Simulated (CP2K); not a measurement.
# C2H5F (SMILES CCF): MNDO

Wanted: energy and gradient of C2H5F. 

Program for the calculation: CP2K 2026.2.

4 further runs of the same task are left out: 3 that didn't finish, 1 set aside as unsound or not needed.

**1. The system as given**

The species is C2H5F (8 atoms), meant as a singlet with charge 0. SMILES: `CCF`. The coordinates come from a PBE0-D4/def2-TZVP relaxation.

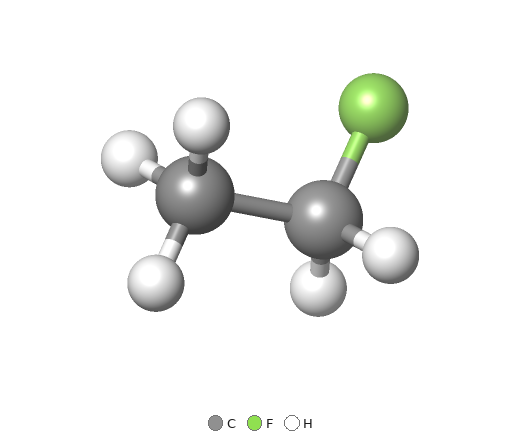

The structure, seen from a chosen angle (carbon grey, fluorine green, hydrogen white).

**2. Energy and gradient at MNDO**

File mol.inp:

```
&global
   project_name mol
   run_type ENERGY_FORCE
   print_level MEDIUM
&end global

&force_eval
   method QS
   &dft
      &qs
         method MNDO
         eps_default 1.0E-10
         &se
            &coulomb
               cutoff [angstrom] 50
               rc_range [angstrom] 0
            &end coulomb
            &exchange
               cutoff [angstrom] 50
               rc_range [angstrom] 0
            &end exchange
         &end se
      &end qs
      &poisson
         periodic NONE
         poisson_solver ANALYTIC
      &end poisson
      &scf
         scf_guess ATOMIC
         eps_scf 1.0E-07
         max_scf 100
         added_mos 4
         &diagonalization
            algorithm STANDARD
         &end diagonalization
         &mixing
            method DIRECT_P_MIXING
            alpha 0.4
         &end mixing
      &end scf
      &print
         &moments
            periodic F
            reference COM
            max_moment 1
         &end moments
         &mo ON
            energies T
            occupation_numbers T
            ndigits 6
            &each
               qs_scf 0
            &end each
            add_last NUMERIC
         &end mo
         &hirshfeld OFF
         &end hirshfeld
      &end print
   &end dft
   &subsys
      # vacuum box
      &cell
         abc 13.1 12.7 12.3
         periodic NONE
      &end cell
      &coord
         C     -0.431700     0.566900    -0.264600
         C      0.378400    -0.599100     0.230500
         F      1.663300    -0.186400     0.546500
         H     -1.443900     0.237400    -0.512600
         H      0.018600     0.998500    -1.160400
         H     -0.500300     1.343000     0.499800
         H      0.464000    -1.381500    -0.529800
         H     -0.056300    -1.036000     1.134800
      &end coord
      &topology
         &center_coordinates
         &end center_coordinates
      &end topology
   &end subsys
   &print
      &forces ON
      &end forces
   &end print
&end force_eval
```

On the command line:

```bash
$ OMP_NUM_THREADS=1 cp2k.psmp -i mol.inp -o mol.out
```

Q: Predict the results. Wanted: total energy; dipole moment; HOMO energy; LUMO energy; HOMO–LUMO gap; heat of formation at this unrelaxed shape; largest force on an atom.

**Answer.** As computed:

Level: MNDO.

```
                                 quantity           value
                             total energy    -29.65111 Eh
                            dipole moment          2.02 D
                              HOMO energy       -12.77 eV
                              LUMO energy         3.20 eV
                            HOMO–LUMO gap        15.96 eV
heat of formation at this unrelaxed shape  -62.1 kcal/mol
                 largest force on an atom      3.194 eV/Å
```

In words: The largest force is 3.19 eV/Å: the shape isn't a stationary point for this species at this level. The measured dipole moment is 1.96 D (NIST CCCBDB); the computed value is 0.06 D (3 %) too high.

**Sources of the measured values.**

From NIST CCCBDB, for the gas: dipole moment 1.96 D.

The CP2K run behind this (8 atoms in its input) took 0.4 s on one thread of Arm Neoverse N1. The host was shared with other jobs.
